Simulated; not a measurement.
# CaO (Fm-3m): V_O, q = +1, part 2 of 2

One charge state (+1) of a vacancy in CaO (Fm-3m), run in a cell of 54 host atoms with 1 O taken out.

Plane-wave PAW DFT, r2SCAN; relaxation and single points of a defect supercell at fixed charge in a uniform background.

So far: Starting point; Geometry, r2SCAN.

## (2) Geometry, r2SCAN (continued)

Level of this step: plane-wave PAW DFT, r2SCAN; relaxation of all atoms of a defect supercell at fixed charge in a uniform background; PAW set soft_1.

Relaxation path:

```
step  energy less that of the first step (eV)  largest force component (eV/Å)
   1                                   0.0000                          1.8902
   2                                  -0.9235                          0.7566
   3                                  -1.1676                          0.0530
   4                                  -1.1682                          0.0105
```

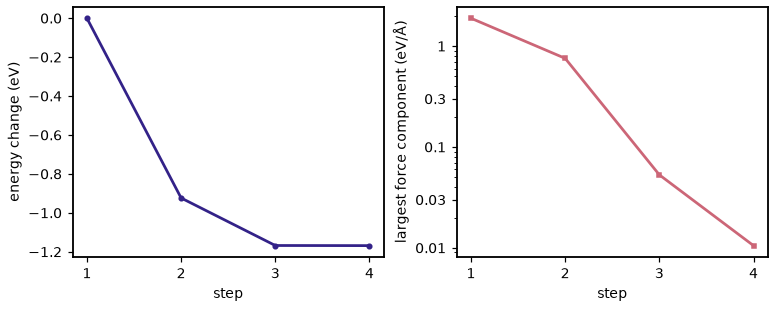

Energy and largest force along the relaxation.

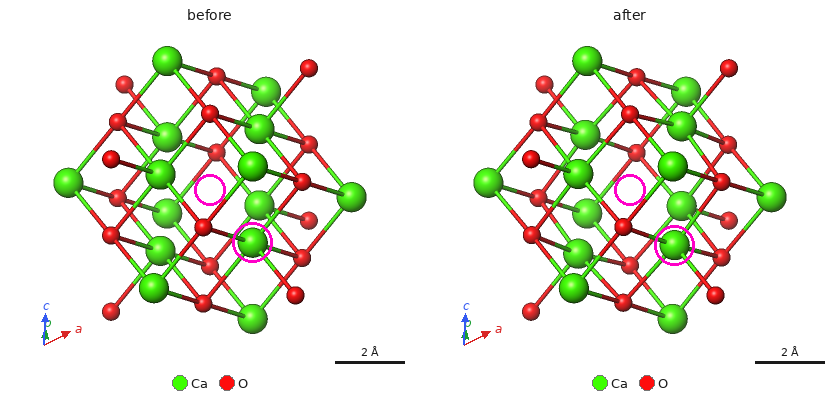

Before and after: the atoms that start within 5 Å of the centre. Ca44, which moves most, is ringed if it is among them. A ring with no atom in it marks the empty centre.

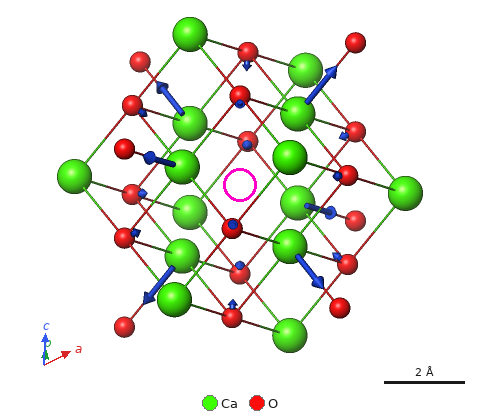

Displacements in the relaxation from the typed sites near the centre, exaggerated, the mean shift taken out; the longest in the cell stands for 0.11 Å. A ring marks the centre wherever it is empty.

The atoms that moved most (Å, from the sites as typed, ahead of the random displacement, the mean shift of all atoms taken out):

```
atom      dx      dy      dz  length
Ca44  -0.113  -0.001  -0.001   0.113
Ca28  -0.002  -0.001  -0.112   0.112
Ca34   0.111   0.001   0.001   0.111
Ca32  -0.001  -0.111  -0.001   0.111
Ca46   0.000   0.111   0.001   0.111
Ca50   0.000   0.001   0.111   0.111
 O43   0.017   0.000  -0.017   0.024
 O10   0.001   0.017   0.017   0.024
```

The largest force component ends at 0.0105 eV/Å, within the tolerance of 0.02 eV/Å. The energy fell by 1.17 eV, counted from the randomly displaced start.

Neighbours of the ideal centre at the end:

```
atom  distance (Å)
Ca28         2.505
Ca32         2.507
Ca34         2.509
Ca44         2.510
Ca46         2.511
Ca50         2.514
 O10         3.362
 O22         3.364
 O12         3.365
 O24         3.366
 O26         3.366
 O16         3.367
 O39         3.369
 O29         3.369
 O31         3.369
 O43         3.370
```

## (3) Levels and charges at this geometry

The relaxed structure is kept and the sampling changed to a 2×2×2 shifted mesh. This run also reports how far each state near the gap is spread, and the spin density at the nuclei.

The sampling is now a 2×2×2 shifted mesh.

File qp1_M1.point/input.yaml:

```yaml
crystal:
  checkpoint: "../qp1_M1.relax.run"
  host: checkpoint
total_charge: 1
basis:
  ecutwfc: 500
  xc_grid: 2
hamiltonian:
  xc: r2scan
  pseudopotentials: { kind: paw, paw: { folder: soft_1 } }
kpoints:
  mp_grid: { grid: [2, 2, 2], shift: [0.5, 0.5, 0.5] }
magnetization:
  spin_polarized: true
  initial_magnetization: 1
  spin_locking: { lock_magnetization: hard }
scf:
  occupations: { method: fermi_dirac, width: 0.01 }
  max_iter: 80
output:
  forces: true
  eigenvalues: true
  charged_corrections:
    epsilon: 3.85
    static_epsilon: 16.67
    defect_position: [0.5, 0.5, 0.5]
  eigenstates: { localisation: true }
  populations: true
  efg: {}
  band_densities: [{ bands: [v1, v1] }, { bands: [c1, c1] }]
  write_density: true
  write_potential: true
  volumetric_format: npy
checkpoint:
  read: "../qp1_M1.relax.run"
  write: "../qp1_M1.point.run"
  compress: false
  write_wavefunctions: false
  write_every: 100000
```

Run with:

```console
$ dft run input.yaml --threads 8 --pin off --max-ram 15073MiB --backend cpu --events-out ev --progress --plain --runs-dir out
```

Numbers of over 12 decimals in the logs are rounded to 6 here.

What it wrote:

```text
[...]
crystal.checkpoint: the structure is that of <dir>, a `relax` run, at its step 4: its result, under r2scan at a charge of 1 e; 53 atoms read, 0 with a starting moment; crystal.structure_sha256 for this input is
[...]
Crystal: 53 atoms, lattice volume = 744.345 Å³
Basis set: ecut = 500 eV, 18883 PW (Γ), exchange–correlation on 150×150×150 points (8 copies of the dense FFT grid, shifted against one another)
Bands: 266, of which v1, the nominal top of the filled ones, is band 213 counted from 1 (212 counted from 0)
Symmetry: 1 space group operations
[...]
k-points: 4 of 8 (time reversal used)
[...]
Stability of the state it starts from, as read at its close in the collinear treatment: not read, because the mixer in use, unlike msr1, does not test its closes by its own steps (another_mixer); its run was given moments
Starting moments: Σ|m| = 1 μB on 53 of 53 sites; this step starts from the density that it was given
[...]
SCF iter   8: F=-64077.984949 eV  HF=-64077.984949 eV  |F-HF|=1.60e-9  |Δ(HF+E_count)|=   2.13e-8  Δρ=7.26e-7 (↑7.19e-7 ↓7.26e-7)  dr2=1.14e-8  dr2_τ=2.59e-10  dr2_m=1.09e-10  M=1.000 μB ∫|m|=1.033 μB  ethr=8.49e-12  ⟨swp⟩=6.6  Hψ=10176  notcnv=0
SCF 1 converged in 8 iterations: F = -64077.984949 eV  dr2 = 1.14e-8
[...]
this state was not tested for a lower state beside it, because the mixer in use, unlike msr1, does not test its closes by its own steps (another_mixer; see scf.mixing.algorithm and scf.lower_state_search)
SCF converged after 8 iterations
Magnetization: 1.0000 μB (213.0000 up, 212.0000 down)
Absolute magnetization: 1.0357 μB (∫|ρ↑−ρ↓|, with the PAW one-centre terms)
[...]
Per-site moments (μB) at R_I (Å): [(0.0010947, 0.987576), (0.000134328, 0.987099), (0.000308212, 0.987099), [... 50 left out ...]
Free energy (F): -64077.984949 eV
[...]
Internal energy: -64077.984949 eV  (E = F + TS)
E sigma→0 (E₀):  -64077.984949 eV
Fermi energy:    10.021939 (↑ 10.500126, ↓ 9.037709) eV
[...]
--- Forces (eV/Å), atoms counted from 1 ---
  atom   1  Ca     0.00230395    -0.00099616    -0.00056282
  atom   2  O     -0.00453387     0.00008008     0.00203583
  [... 7 atoms left out ...]
  atom  10  O     -0.00490856    -0.00641634    -0.00936436
  [... 1 atom left out ...]
  atom  12  O     -0.00079854    -0.00023322    -0.00245408
  [... 9 atoms left out ...]
  atom  22  O     -0.00754732     0.00077184    -0.00784988
  [... 1 atom left out ...]
  atom  24  O     -0.00157067     0.00149592    -0.00212358
  [... 3 atoms left out ...]
  atom  28  Ca     0.01212010     0.00921713     0.02311496
  [... 3 atoms left out ...]
  atom  32  Ca     0.01133076     0.01942500     0.00935561
  [... 1 atom left out ...]
  atom  34  Ca    -0.02071680    -0.00953693    -0.00631636
  [... 9 atoms left out ...]
  atom  44  Ca     0.02704003     0.00663635     0.01064668
  [... 1 atom left out ...]
  atom  46  Ca    -0.00400185    -0.02069555    -0.00563314
  [... 3 atoms left out ...]
  atom  50  Ca    -0.00217162    -0.00387668    -0.02059709
  [... 3 atoms left out ...]
  max |Σ_I F_I| component: 4.91e-2 eV/Å
--- PAW observables at the nuclei: V_zz in 10²¹ V/m², potentials from the cell's mean, atoms counted from 1 ---
  [... 18 lines on atoms farther from the defect left out ...]
  atom  10  O  V_zz =    +0.494248   η = 0.4941   by run symmetry: allowed
            electrostatic potential = -624.658072 V   contact ρ = 2155.220289 e/Å³   contact ρ_s (e/Å³): all electrons +0.037636, valence +0.046670
  [... 2 lines on atoms farther from the defect left out ...]
  atom  12  O  V_zz =    +0.502964   η = 0.5355   by run symmetry: allowed
[...]
atom  22  O  V_zz =    +0.496081   η = 0.5021   by run symmetry: allowed
[...]
atom  24  O  V_zz =    +0.503047   η = 0.5274   by run symmetry: allowed
[...]
atom  28  Ca V_zz =    +3.064913   η = 0.0032   by run symmetry: allowed
[...]
atom  32  Ca V_zz =    +3.077516   η = 0.0041   by run symmetry: allowed
[...]
atom  34  Ca V_zz =    +3.077328   η = 0.0022   by run symmetry: allowed
[...]
atom  44  Ca V_zz =    +3.066836   η = 0.0052   by run symmetry: allowed
[...]
atom  46  Ca V_zz =    +3.069341   η = 0.0025   by run symmetry: allowed
[...]
atom  50  Ca V_zz =    +3.075102   η = 0.0049   by run symmetry: allowed
[...]
--- Charged-cell corrections in eV (Makov–Payne, q = +1.000 e, ε = 3.850 of the electrons, 16.670 with the ions) ---
[...]
E_corr1          = +0.595995  (monopole, q²α_M/2εL)
  F Makov-Payne    = n/a  (the rows are of the electrons' constant alone; dft place-levels tells what screens the charge)
[...]
--- Band table (eV; the first three rows and the last of 8) ---
[...]
[... further k-points left out ...]
--- Löwdin populations: 53 sites ---
  site symbol       q [e]    m [muB]
     0     Ca      8.3306     0.0011
     1      O      7.3643     0.0001
  [... 7 atoms left out ...]
     9      O      7.3660     0.0081
  [... 1 atom left out ...]
    11      O      7.3659     0.0081
  [... 9 atoms left out ...]
    21      O      7.3661     0.0081
  [... 1 atom left out ...]
    23      O      7.3659     0.0081
  [... 3 atoms left out ...]
    27     Ca      8.3953     0.0810
  [... 3 atoms left out ...]
    31     Ca      8.3954     0.0811
  [... 1 atom left out ...]
    33     Ca      8.3954     0.0811
  [... 9 atoms left out ...]
    43     Ca      8.3952     0.0809
  [... 1 atom left out ...]
    45     Ca      8.3954     0.0811
  [... 3 atoms left out ...]
    49     Ca      8.3954     0.0811
  [... 3 atoms left out ...]
  spilling = 0.019007 (of n_electrons = 425.000000)
--- Band densities, each state counted as filled ---
  window                                       electrons  max residual (eV)  cut levels
  bands: [v1, v1]                    1.000000 + 1.000000             1.4e-4           0
  bands: [c1, c1]                    1.000000 + 1.000000             1.8e-4           1
```

Elapsed: 4.4 min, on 8 threads of Arm Neoverse N1, shared host; peak memory 8.5 GiB.

Under r2SCAN at a 2×2×2 shifted mesh the largest force component on this structure is 0.03 eV/Å.

From eigenstates.tsv, first k-point; energies on the run's zero. The participation number counts the atoms that a state is spread over, of 53; bands count from 0.

```
spin  band  energy (eV)  occupation  participation  largest share on  share
down   206        6.997        1.00           20.0               O53   0.09
down   207        6.997        1.00           20.0               O53   0.09
down   208        7.003        1.00           20.0               O47   0.07
down   209        7.110        1.00           23.8               O53   0.06
down   210        7.250        1.00           24.1               O51   0.06
down   211        7.250        1.00           24.1               O20   0.06
down   212       10.818        0.00            9.2              Ca28   0.13
down   213       12.036        0.00           45.2              Ca15   0.03
down   214       12.036        0.00           45.2              Ca38   0.03
down   215       12.046        0.00           43.5               Ca1   0.04
down   216       12.497        0.00           44.0              Ca15   0.03
  up   207        6.992        1.00           19.8               O53   0.09
  up   208        6.999        1.00           19.9               O47   0.07
  up   209        7.101        1.00           23.4               O53   0.06
  up   210        7.245        1.00           23.9               O51   0.06
  up   211        7.245        1.00           23.9               O20   0.06
  up   212        9.158        1.00            9.0              Ca32   0.14
  up   213       12.018        0.00           41.5              Ca34   0.04
  up   214       12.027        0.00           45.0              Ca15   0.03
  up   215       12.027        0.00           45.0              Ca38   0.03
  up   216       12.481        0.00           43.4              Ca32   0.03
  up   217       12.481        0.00           43.4              Ca34   0.03
```

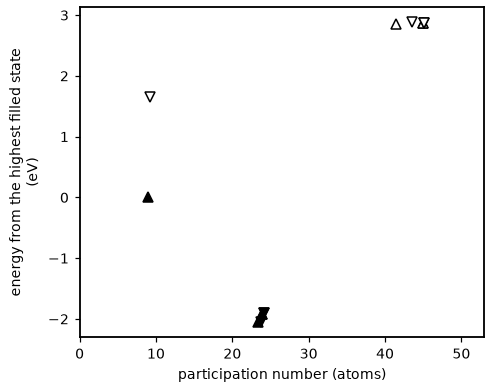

States next to the filling edge at the first k-point: energy against spread. Filled marks are occupied, open marks empty; triangles up and down are the spins.

Under r2SCAN at the first k-point of a 2×2×2 shifted mesh, the highest filled state is spin up, spread over 9 of 53 atoms, and the lowest empty one, 1.66 eV above it, is spin down, spread over 9 of 53 atoms.

Löwdin populations of the atoms near the centre, and their excess over far atoms of the same element, which can also hold differences between inequivalent host sites (the log counts sites from 0):

```
atom  distance from the centre (Å)  electrons  excess
Ca28                          2.50      8.395   0.060
Ca32                          2.51      8.395   0.060
Ca34                          2.51      8.395   0.060
Ca44                          2.51      8.395   0.060
Ca46                          2.51      8.395   0.060
Ca50                          2.51      8.395   0.060
 O10                          3.36      7.366   0.002
 O22                          3.36      7.366   0.002
```

The atoms' spheres hold 0.20 of the 1 μB, none over 0.02 μB.

Isotropic hyperfine couplings from the contact spin densities (Fermi contact term with core polarisation, no dipolar part), the largest:

```
atom  isotope  distance from the centre (Å)  contact spin density (e/Å³)  A (MHz)
Ca34     43Ca                          2.51                        0.610    -27.2
Ca32     43Ca                          2.51                        0.609    -27.2
Ca50     43Ca                          2.51                        0.609    -27.2
Ca46     43Ca                          2.51                        0.609    -27.2
Ca28     43Ca                          2.50                        0.608    -27.1
Ca44     43Ca                          2.51                        0.607    -27.1
 O43      17O                          3.37                       0.0378     -3.4
 O12      17O                          3.36                       0.0377     -3.4
 O39      17O                          3.37                       0.0377     -3.4
 O16      17O                          3.37                       0.0377     -3.4
```

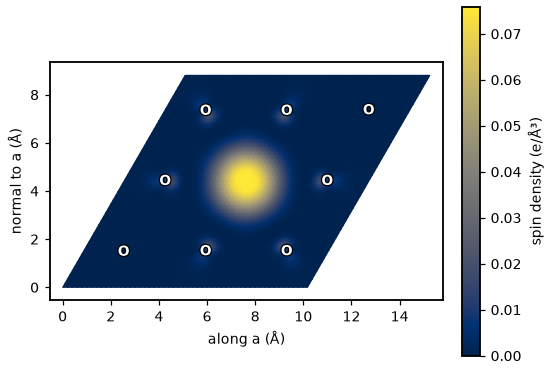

Spin density in the ac plane at fractional y = 0.500, through the centre, with atoms of O within 0.45 Å of it.

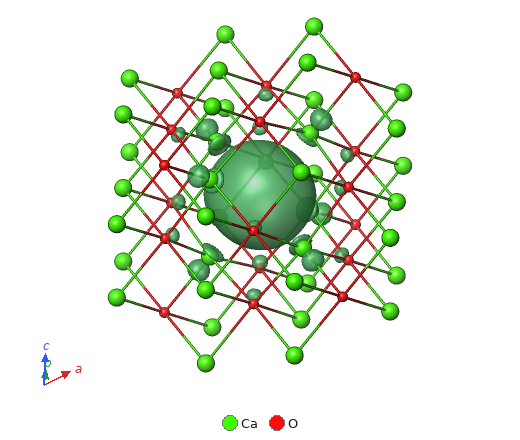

Surface of spin density = 0.013 e/Å³, which holds about 70 % of the integral of its size. Atoms within 5.5 Å of the centre are drawn.

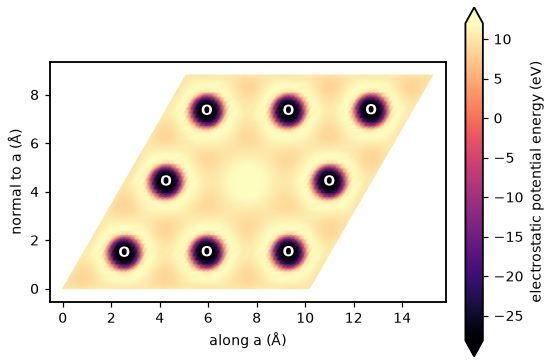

Electrostatic potential energy in the ac plane at fractional y = 0.500, through the centre, with atoms of O within 0.45 Å of it. With pseudopotentials it is smooth inside the atoms' cores, unlike the true potential.

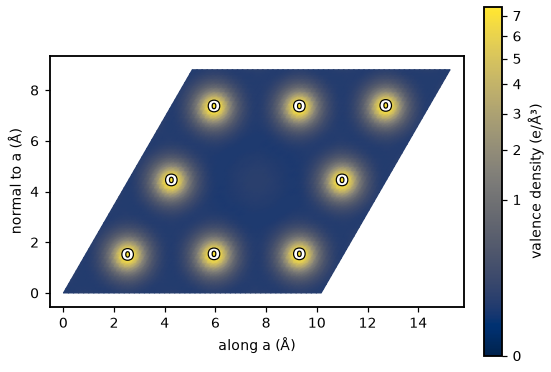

Valence density in the ac plane at fractional y = 0.500, through the centre, with atoms of O within 0.45 Å of it. It is the smooth field of the valence electrons, not physical close to the nuclei. The colour scale is stretched toward low values.

From the caveats of place-levels on the r2SCAN run of this state at a 2×2×2 shifted mesh, each cut to its opening words:

- charge +1 (1 μB): its alignment with the host at atomic sites is doubtful: the cell is too small to show whether the defect's potential has decayed: take a larger one
- charge +1 (1 μB): flagged: stability check not made

## (4) Results

- charge: +1
- total moment: 1.00 μB, locked in the input
- energy gained in the first finished relaxation of this state as set up: 1.17 eV, from the randomly displaced start
- largest displacement from the ideal sites: 0.11 Å
- atoms nearest to the centre: Ca 2.50, Ca 2.51, Ca 2.51, Ca 2.51, Ca 2.51, Ca 2.51 Å
- correction by place-levels, image charge and alignment (r2SCAN): 0.06 eV
- highest filled state at the first k-point: spin up, spread over 9 of 53 atoms
- lowest empty state at the first k-point: 1.66 eV above it, spin down, spread over 9 of 53 atoms
- largest contact hyperfine coupling: -27 MHz (43Ca, Ca34)

At charge +1 the cell relaxes by 1.17 eV from its start (a figure that depends in part on that start) in its first finished relaxation; after the last one (r2SCAN) atoms stand up to 0.11 Å from the ideal sites; at the first k-point the highest filled state is spread over 9 of 53 atoms and the lowest empty one lies 1.66 eV above it. place-levels (r2SCAN) holds charge +1 at 1 μB, and puts (+2/+1) at 1.52 eV and (+1/0) at 3.26 eV above the valence top, with a gap of 4.20 eV. The energy fell by 1.168 eV from the randomly displaced start; against the sites as typed, Ca44 ends farthest off, by 0.11 Å, once the mean shift is taken out. Against a neutral run at the same places, place-levels reads the difference in charge as narrow (0.66 Å where it is widest against the cell, wide from 1.44 Å); the carrier so read can be that of either run. What this leaves open: r2SCAN makes the gap too small and tends to spread out bound carriers.

[Logs are printed without paths, hosts, clocks, repeated set-up lines and the standing remarks that a program may print on its own settings, such as how far it seeks lower states.]

[Hosts, paths, dates, database ids (printed as entryN), source tags and the programs' standing remarks are cut or masked in the printed files.]

[A defect's name tells the site on which it was built; relaxed atoms can leave that site.]

[For some hosts the program warned that the k-mesh of the response run may be too coarse for force constants and the static dielectric constant; such warnings are not shown here.]
